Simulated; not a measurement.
# Bands of SnBr₂ along high-symmetry lines

SnBr₂ (space group P3̄m1, No. 164), a = 4.285 Å and c = 6.534 Å. The bands below were taken from a PBEsol calculation by the program (a plane-wave cutoff of 980 eV and 9 × 9 × 4 k-points). Dots are the computed points. Zero is the top of the valence band.

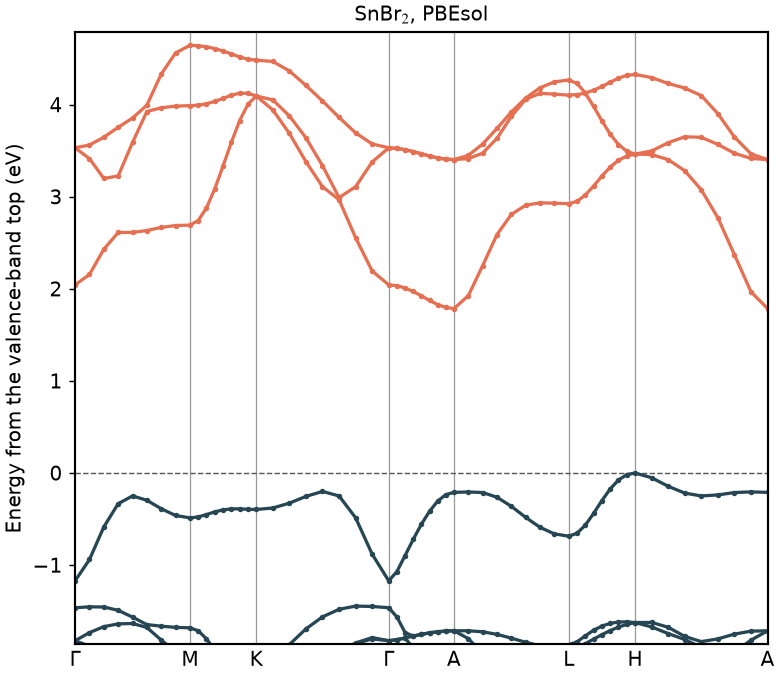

## Questions

1. Where on the path is the highest filled state?
2. Where is the bottom of the conduction band?
3. Is the gap on this path direct, and how large is it?

## Answers

1. At H.
2. At A.
3. Indirect, 1.79 eV; the smallest vertical gap is 2.00 eV.

PBEsol as a rule gives too small a gap, so the measured one is probably larger. Spin–orbit coupling is left out; with Sn in the crystal it would split and shift some of these bands, gaps included. The structure is taken as given: this run doesn't tell whether it is the form that the compound takes at room conditions.

Wall times of the underlying runs (PBEsol, SnBr2, 3 atoms, k-mesh 9×9×4, cutoff 979.6 eV), all on 2 threads of Arm Neoverse V2, shared host:

| run | dense mesh | wall time |
| --- | --- | --- |
| SCF | – | 7.4 s |
| SCF, dense-mesh levels and bands, from a saved state | 18×18×10 | 46 s |
